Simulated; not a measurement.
# Band structure of MoS₂

Two layers of MoS₂; a = 3.169 Å in the plane. The bands below were computed with LDA and spin–orbit coupling (a plane-wave cutoff of 420 eV and 12 × 12 × 1 k-points). Dots are the computed points. Zero is the top of the valence band.

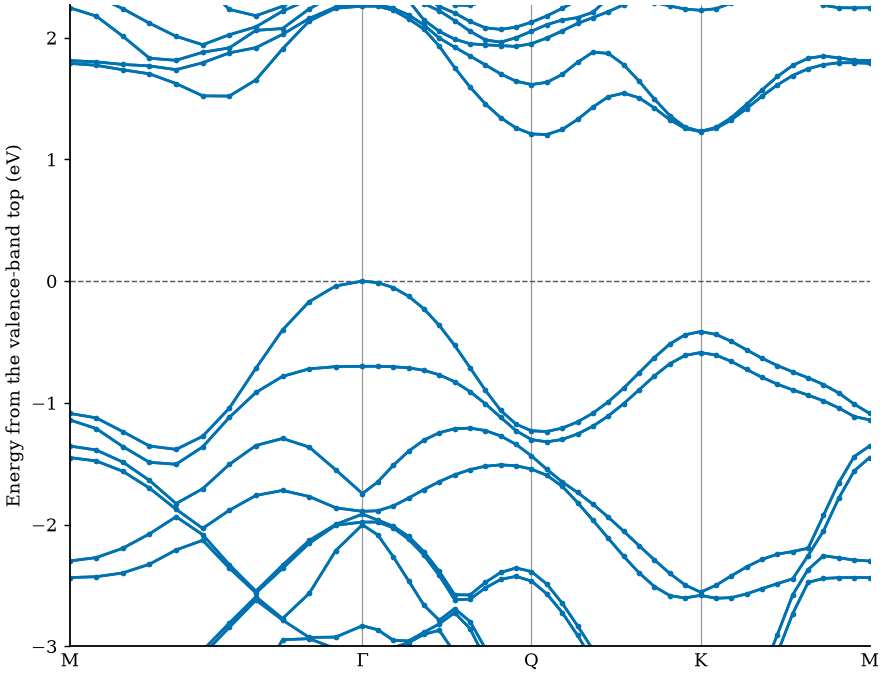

On the lines shown, the highest filled state is at Γ, the lowest empty one between Q and K (about 9 % of the way from Q). That makes an indirect gap of 1.20 eV. Vertical transitions start at 1.64 eV, at K. Gaps from LDA tend to fall short of measured ones, often by a third or more.

The run (SCF and bands, LDA+D3(BJ), spin-orbit, MoS2, 6 atoms, k-mesh 12×12×1, cutoff 420 eV) took 76 s on 4 threads of Arm Neoverse V2, shared host.
